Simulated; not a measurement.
# What the image correction does: H_i in Be₃N₂

An H interstitial, placed at a bond centre next to N (H_i) in Be₃N₂ (P6₃/mmc), in a supercell of 120 atoms. The energies are PBEsol results of an electronic-structure code. The same total energies are turned into formation energies twice: with the image charges screened by the host's static dielectric constant, and with the electronic dielectric constant.

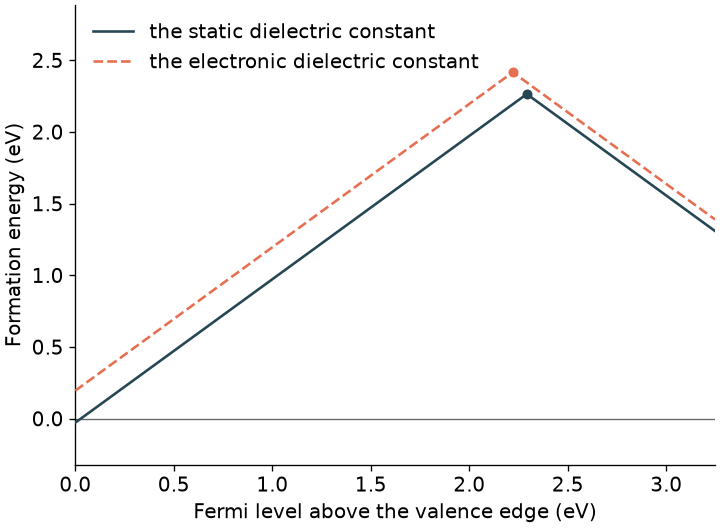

| charge state | static dielectric constant (eV) | the electronic dielectric constant (eV) | difference (eV) |
| --- | --- | --- | --- |
| +1 | −0.03 | 0.20 | 0.22 |
| 0 | 3.19 | 3.19 | 0.00 |
| −1 | 4.56 | 4.64 | 0.08 |

The ions were relaxed, so their share of the screening is missing; the state +1 shifts up by 0.22 eV, while the neutral one stays. ε(+1/−1) moves from 2.29 to 2.22 eV above the valence edge. Energies are for the Fermi level at the valence edge, with pure elements as references.

Unless a measurement is named, the values are calculated.

Measured cost of this study's runs, whether or not they are used above, all on 4 threads of Arm Neoverse V2, shared host:

| run | level | formula | atoms | charge | k-mesh | cutoff | runs | wall time |
| --- | --- | --- | --- | --- | --- | --- | --- | --- |
| relaxation of atoms | PBEsol | Be72HN48 | 121 | -1 | 1×1×1 | 420 eV | 1 | 2.8 min |
| relaxation of atoms | PBEsol, spin-polarised | Be72HN48 | 121 | 0 | 1×1×1 | 420 eV | 1 | 5.7 min |
| relaxation of atoms | PBEsol | Be72HN48 | 121 | +1 | 1×1×1 | 420 eV | 1 | 98 s |
| relaxation of atoms | PBEsol | Be3N2 | 30 | 0 | 2×2×1 | 420 eV | 1 | 2 s |
| SCF and bands | PBEsol | Be3N2 | 10 | 0 | 11×11×3 | 420 eV | 2 | 2.2 s each |
| SCF, from a saved state | PBEsol | Be72HN48 | 121 | -1 | 2×2×2 | 420 eV | 1 | 1.7 min |
| SCF, from a saved state | PBEsol, spin-polarised | Be72HN48 | 121 | 0 | 2×2×2 | 420 eV | 2 | 3.6 to 3.7 min each |
| SCF and fields at the nuclei, from a saved state | PBEsol, spin-polarised | Be72HN48 | 121 | 0 | 2×2×2 | 420 eV | 1 | 3.5 min |
| SCF, from a saved state | PBEsol | Be72HN48 | 121 | +1 | 2×2×2 | 420 eV | 1 | 1.8 min |
| SCF | PBEsol | Be3N2 | 30 | 0 | 4×4×2 | 420 eV | 1 | 2.5 s |
| place-levels (post-processing) | PBEsol | Be72HN48 | 121 | 0 | – | – | 1 | 0.39 s |
| place-levels (post-processing) (altered settings) | PBEsol | Be72HN48 | 121 | 0 | – | – | 1 | 0.38 s |

Each time is that of one step. Some steps read the files of earlier runs, which need not all be listed here.
